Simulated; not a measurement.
HF: geometry relaxation

System: HF.
Method: RKS PBE0-D4/def2-TZVP.

Figures and captions count atoms from 1; the log counts them from 0 in places.

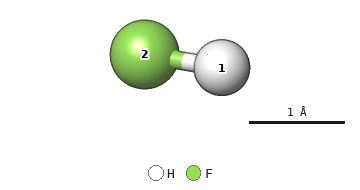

*The starting structure (ball-and-stick view, seen at a tilt; atoms are numbered from 1 in the order of the input).*

Bond lengths as drawn: F–H 0.92 Å.

Results in brief:

```json
{"quantity": "outcome", "value": "converged"}
{"quantity": "total energy", "value": "−2731.8032 eV"}
{"quantity": "mean-field energy", "value": "−2731.8017 eV"}
{"quantity": "dispersion energy", "value": "−0.0015 eV"}
{"quantity": "SCF solution under orbital rotations", "value": "stable"}
{"quantity": "largest force (length of the vector) at the end", "value": "under 0.001 eV/Å"}
{"quantity": "dipole moment", "value": "1.93 D"}
{"quantity": "hardware", "value": "4 threads of Arm Neoverse V1, 23 GiB of memory available, shared host"}
{"quantity": "peak memory", "value": "0.47 GiB"}
```

Input:
```yaml
crystal:
  periodic: [false, false, false]
  atoms:
    - {symbol: H, position_ang: [1.361163, -1.738439, 1.411216]}
    - {symbol: F, position_ang: [1.600377, -1.529959, 0.544362]}
basis:
  gaussian: {orbitals: def2-TZVP}
hamiltonian: {xc: pbe0, dispersion: d4}
relax: {f_tol: 0.005, max_steps: 200}
```

Launch command:
```bash
dft run in.yaml --threads 4 --pin off --events-out ev --progress --plain --max-ram 9574MiB
```

Output:
```
Functional definition: PBE0
  name "PBE0"
  cite "Adamo & Barone, J. Chem. Phys. 110, 6158 (1999) doi:10.1063/1.478522"
  cite "Perdew, Burke & Ernzerhof, Phys. Rev. Lett. 77, 3865 (1996) doi:10.1103/PhysRevLett.77.3865"
  parent pbe
  parameter a = 0.25
  parameter kappa = 0.804
  parameter beta = 0.06672455060314922
  exchange = (1 - a)*pbe_x(kappa = kappa, mu = beta*pi^2/3) + a*exact_x
  correlation = pbe_c(beta = beta)
200 factors; their error is unknown
mean field evaluation 1: about -2730.4220 eV, gradient 3.2e1 eV
mean field evaluation 2: about -2729.1578 eV, gradient 4.5e1 eV
mean field evaluation 4: about -2731.7887 eV, gradient 1.2e-1 eV
mean field evaluation 8: about -2731.8014 eV, gradient 1.2e-2 eV
mean field -2731.80141834 eV, -100.3918504424 hartree, gradient 6.9e-6 eV, S^2 0.000000; 0 other end points of the search recorded, 0 dependent functions left out
the calculation of the forces begins
reference -2731.80142682 eV, -100.3918507541 hartree; 5, 5 occupied and 32, 32 virtual orbitals, 200 factors
relax step   1: F+E_penalty+E_count = -2731.80293263 eV  Δ(F+E_penalty+E_count) = +0.000e0 eV  max|allowed force component| = 1.721e-1 eV/Å  Δτ_max = 0.0000 Å  (21 SCF iters, accepted)
these checks for a lower state are left out or cut short: starts, cluster_reference, orbital_swaps, neighbouring_geometries, increment
200 factors; their error is unknown
mean field evaluation 16: about -2731.7890 eV, gradient 8.9e-5 eV
mean field -2731.80168845 eV, -100.3918603690 hartree, gradient 2.5e-5 eV, S^2 0.000000; 0 other end points of the search recorded, 0 dependent functions left out
the calculation of the forces begins
reference -2731.80169690 eV, -100.3918606794 hartree; 5, 5 occupied and 32, 32 virtual orbitals, 200 factors
relax step   2: F+E_penalty+E_count = -2731.80320195 eV  Δ(F+E_penalty+E_count) = -2.693e-4 eV  max|allowed force component| = 3.475e-2 eV/Å  Δτ_max = 0.0012 Å  (25 SCF iters, accepted)
these checks for a lower state are left out or cut short: starts, cluster_reference, orbital_swaps, neighbouring_geometries, increment
200 factors; their error is unknown
mean field -2731.80169997 eV, -100.3918607921 hartree, gradient 2.5e-5 eV, S^2 0.000000; 0 other end points of the search recorded, 0 dependent functions left out
the calculation of the forces begins
reference -2731.80170841 eV, -100.3918611022 hartree; 5, 5 occupied and 32, 32 virtual orbitals, 200 factors
relax step   3: F+E_penalty+E_count = -2731.80321326 eV  Δ(F+E_penalty+E_count) = -1.131e-5 eV  max|allowed force component| = 2.741e-4 eV/Å  Δτ_max = 0.0003 Å  (25 SCF iters, accepted)
200 factors; their error is unknown
mean field evaluation 32: about -2731.7890 eV, gradient 2.0e-5 eV
```

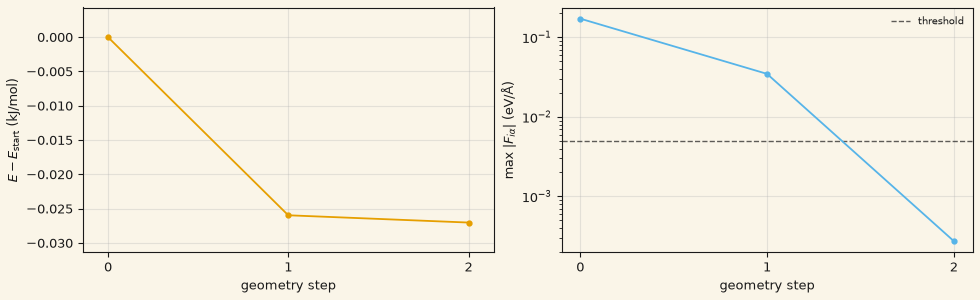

*Progress of the relaxation, step by step (the first geometry is step 0 here and step 1 in the log).*

No atom moves by more than 0.005 Å after the best rigid fit. The energy falls by 0.03 kJ/mol in 2 geometry steps. Largest force component: 0.17 eV/Å at the start, 0.00027 eV/Å at the end.

```
mean field -2731.80169997 eV, -100.3918607921 hartree, gradient 2.5e-5 eV, S^2 0.000000; 1 other end points of the search recorded, 0 dependent functions left out
the calculation of the forces begins
reference -2731.80170841 eV, -100.3918611022 hartree; 5, 5 occupied and 32, 32 virtual orbitals, 200 factors
Total energy: -2731.80322170 eV, -100.3919167147 hartree
Atom 0 at     1.361559    -1.738094     1.409781 Å, force    -0.000076    -0.000066     0.000274 eV/Å
Atom 1 at     1.599981    -1.530304     0.545797 Å, force     0.000076     0.000066    -0.000274 eV/Å
Dipole moment:    -0.103869    -0.090524     0.376398 e Å
```

Trajectory as extended XYZ (Å, eV, eV/Å), 3 frames, from step=1 to step=3:
```
2
Properties=species:S:1:pos:R:3:forces:R:3 step=1 energy=-2731.80293
H     1.3612   -1.7384    1.4112    0.0475   0.0414  -0.1721
F     1.6004   -1.5300    0.5444   -0.0475  -0.0414   0.1721
2
Properties=species:S:1:pos:R:3:forces:R:3 step=2 energy=-2731.80320
H     1.3615   -1.7382    1.4101    0.0096   0.0084  -0.0348
F     1.6001   -1.5302    0.5455   -0.0096  -0.0084   0.0348
2
Properties=species:S:1:pos:R:3:forces:R:3 step=3 energy=-2731.80321
H     1.3616   -1.7381    1.4098   -0.0001  -0.0001   0.0003
F     1.6000   -1.5303    0.5458    0.0001   0.0001  -0.0003
```

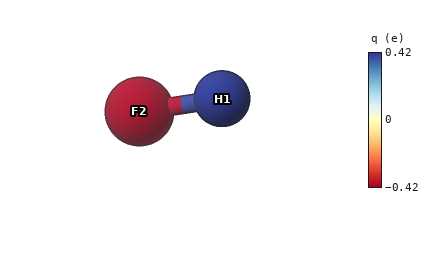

*Mulliken charges, as the colour of each atom (ball-and-stick view, seen at a tilt; atoms are numbered from 1 in the order of the input).*

By element: H +0.40 and F −0.40 e.

Time and hardware: the PBE0-D4/def2-TZVP relaxation behind this (2 atoms in its input) took 0.4 s of wall time on 4 threads of Arm Neoverse V1. The machine was shared with other jobs. The program was a development build.
